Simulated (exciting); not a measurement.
# The Br K absorption edge of KBr, electron and core hole interacting

KBr, cubic, space group Fm3̄m (No. 225); a = 6.600 Å. The absorbing Br atom has six K at 3.30 Å as nearest neighbours. The all-electron program exciting solved the Bethe–Salpeter equation for the Br K edge on PBE bands, with 31 empty bands on 4 × 4 × 4 k-points and a Lorentzian half width of 1.26 eV. One curve leaves out the interaction between the excited electron and the core hole.

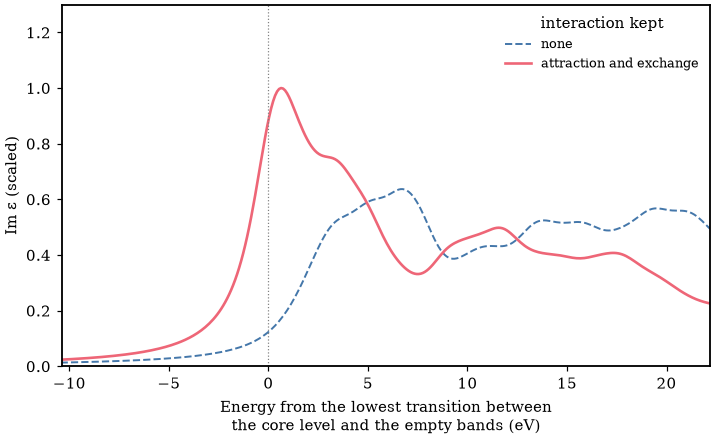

In the range drawn the curve without any interaction is highest at 6.7 eV, the one with the full interaction at 0.7 eV. Of the absorption drawn, the part below 3 eV rises from 11 to 34 %: the attraction between the electron and the hole moves weight down. The first bright line lies 0.4 eV below the plot's zero: there the electron is bound to the core hole, though the broadening merges the line with its neighbours. On 64 k-points such energies aren't converged. Small wiggles at higher energy come partly from the coarse mesh.

Values given without a source come from calculations.

Wall times in the study that this comes from, which may hold more runs than are used here (exciting, PBE, LAPW, KBr, 2 atoms, k-mesh 4×4×4), on shared hosts:

| run | empty bands | hardware | runs | wall time |
| --- | --- | --- | --- | --- |
| SCF | – | 2 MPI ranks of Intel Xeon at 2.70GHz | 2 | 20 to 22 s each |
| core-level BSE | 31 | 2 MPI ranks of Intel Xeon at 2.70GHz | 1 | 43 min |
| independent-particle core spectrum, from stored matrix elements | 31 | 2 threads of Intel Xeon at 2.70GHz | 1 | 3 s |

Each time is that of one step. Some steps read the files of earlier runs, which need not all be listed here.
